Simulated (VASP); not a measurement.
# Density of states of GaP

GaP in the cubic space group F4̄3m; a = 5.429 Å. Calculated in VASP with the r²SCAN+rVV10 functional (11 × 11 × 11 k-points). The cell was relaxed with r²SCAN+rVV10. Zero is the top of the valence band.

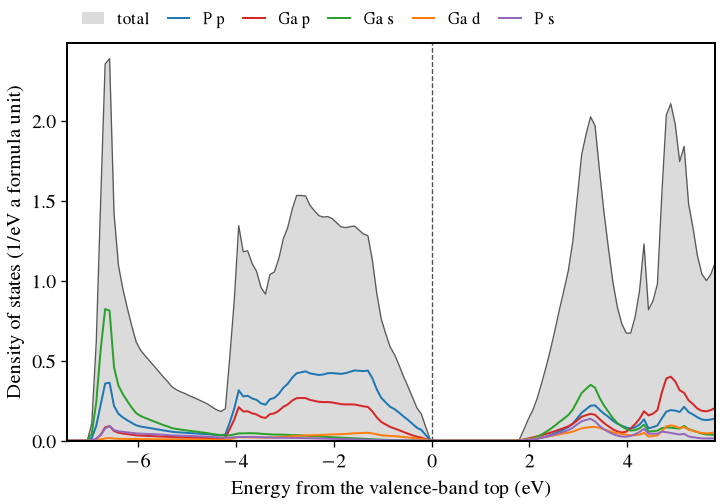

On the mesh of the run the filled and the empty states are 1.80 eV apart. The filled states reach without a break from zero down to about −7.0 eV and hold 6 electrons a formula unit. The run's other 12 electrons a formula unit lie deeper. Gaps from r²SCAN tend to fall short of measured ones. What lies between the atoms' spheres is in the total alone.

The run (VASP, SCF and DOS, r2SCAN+rVV10, GaP, 2 atoms, k-mesh 11×11×11, cutoff 400 eV) took 84 s on 2 MPI ranks of Intel Xeon Platinum 8488C (Sapphire Rapids), shared host.
